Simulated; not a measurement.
# Lattice vibrations of KCl along high-symmetry lines

KCl, cubic, space group Pm3̄m (No. 221), with a = 3.636 Å. The plot shows phonons computed with LDA by density-functional perturbation theory on 4 × 4 × 4 wavevectors (a plane-wave cutoff of 420 eV and 8 × 8 × 8 k-points), at the computed lattice constants. The density of states is smoothed a little.

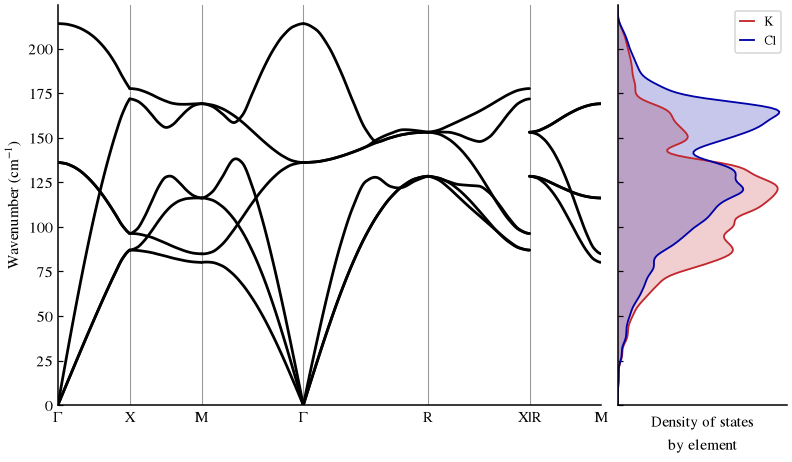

With two atoms in the primitive cell there are six branches, three of them acoustic. On the lines shown the spectrum ends at 214 cm⁻¹, at Γ. Half of the modes lie below 123 cm⁻¹, and the density of states is highest near 121 cm⁻¹. Along Γ–X, for example, the two lowest branches coincide: they are the transverse acoustic pair, which reaches 87.0 cm⁻¹ at X. The slopes of the acoustic branches next to Γ give speeds of sound towards X of 2.1 km/s for the two transverse waves and 4.9 km/s for the longitudinal one. The LO–TO splitting is included. It puts the highest mode at Γ, approached from X, at 214 cm⁻¹; without it all modes there would lie at 136 cm⁻¹ or below.

This is not the usual form of KCl, which has the space group Fm3̄m.

Run time: 67 s on 4 threads of Arm Neoverse V2, shared host (DFPT phonons, LDA, KCl, 2 atoms, k-mesh 8×8×8, cutoff 420 eV, q-mesh 4×4×4).
